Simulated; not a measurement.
In doubt: masses and optical values from hybrid runs of this build are listed as unsure (in some of the runs), which bears on the screening that GW takes from such a start.

System: BaZrO3 (Pm-3m).

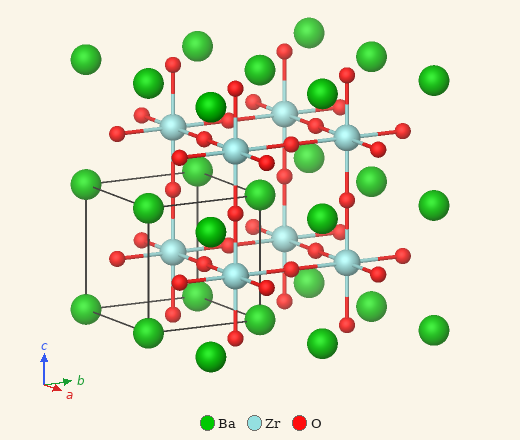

The structure (barium green, zirconium light teal, oxygen red). 2×2×2 cells are drawn. Some periodic images of atoms are drawn too.

```yaml
crystal:
  lattice:
    - [4.19134, 0.00000, 0.00000]
    - [0.00000, 4.19134, 0.00000]
    - [0.00000, 0.00000, 4.19134]
  atoms:
    - { symbol: Ba, position: [0.00000, 0.00000, 0.00000] }
    - { symbol: Zr, position: [0.50000, 0.50000, 0.50000] }
    - { symbol: O, position: [0.00000, 0.50000, 0.50000] }
    - { symbol: O, position: [0.50000, 0.00000, 0.50000] }
    - { symbol: O, position: [0.50000, 0.50000, 0.00000] }
```

The cell and positions come from the Crystallography Open Database and are kept as given unless a step says otherwise. Spin-orbit coupling is left out unless a run names it. PAW set soft_2, made with PBE.

Gaps computed with an electronic-structure code without a self-energy: HSE06 4.71 eV, r2SCAN 3.76 eV and PBE0 5.47 eV.

**Question.** Estimate the G0W0@HSE06 gap with 4×4×4 mesh, 472 empty bands, screening to 200 eV, default PAW files.

About 5.32 eV: on its mesh the run moves the gap from 4.71 eV by +0.60 eV. Among the scalar-relativistic levels given, PBE0 is nearest (+0.15 eV). Bands and cutoff are finite, so the gap is not at the basis limit. The miss can reach some tenths of an eV and take either sign; the mesh is an error of its own. The 4×4×4 mesh is coarse for this cell (its supercell is 17 Å along the shortest edge). The RPA ε∞ on it, from the HSE06 start, is 3.77; such meshes misread the long-range screening, most where the gap is narrow. This is the ideal cubic cell; many perovskites, halides above all, are cubic only on average, and local tilts or off-centring can widen the gap. The many-body steps are scalar-relativistic: spin-orbit coupling is not in them.

Measured cost of this study's runs, whether or not they are used above (BaZrO3, 5 atoms), all on 1 × NVIDIA H100 80GB HBM3 (shared by up to 3 runs) with 3 threads of AMD EPYC 7R13 (Zen 3), shared host:

| run | level | k-mesh | cutoff | empty bands | screening cutoff | frequencies | runs | wall time |
| --- | --- | --- | --- | --- | --- | --- | --- | --- |
| SCF and bands | PBE | 6×6×6 | 420 eV | – | – | – | 1 | 5.4 s |
| G0W0 | PBE | 4×4×4 | 420 eV | 472 | 200 eV | contour deformation | 1 | 14 s |
| SCF and bands | HSE06 | 4×4×4 | 420 eV | – | – | – | 1 | 19 s |
| SCF and bands | r2SCAN | 6×6×6 | 500 eV | – | – | – | 1 | 3.7 s |
| SCF and bands | PBE, spin-orbit | 6×6×6 | 420 eV | – | – | – | 1 | 3.3 s |
| G0W0 | PBE | 4×4×4 | 420 eV | 167 | 100 eV | contour deformation | 2 | 3.4 to 5.4 s each |
| G0W0 | HSE06 | 4×4×4 | 420 eV | 472 | 200 eV | contour deformation | 1 | 27 s |
| dielectric response | PBE | 6×6×6 | 420 eV | – | – | – | 1 | 8.8 s |
| G0W0 | PBE | 4×4×4 | 420 eV | 472 | 200 eV | plasmon pole | 1 | 12 s |
| SCF and bands | PBE0 | 4×4×4 | 420 eV | – | – | – | 1 | 17 s |
| SCF and bands | LDA | 6×6×6 | 420 eV | – | – | – | 1 | 2.5 s |
| G0W0 | PBE0 | 4×4×4 | 420 eV | 472 | 200 eV | contour deformation | 1 | 38 s |
| SCF and bands | dielectric-dependent PBE0 | 4×4×4 | 420 eV | – | – | – | 1 | 30 s |

[Paths, hosts, dates, memory and timing lines, banners, echoed tables and standing remarks are left out of the program output.]

[Logs are printed without paths, hosts, clocks, repeated set-up lines and the standing remarks that a program may print on its own settings, such as how far it seeks lower states.]

[Runs of the session that timed out or met a known fault of the program may be left out.]

[Cells called generated may have been cut or substituted from an entry of the Crystallography Open Database or the Materials Project.]

[Hosts, paths, dates, database ids (printed as entryN), source tags and the programs' standing remarks are cut or masked in the printed files.]
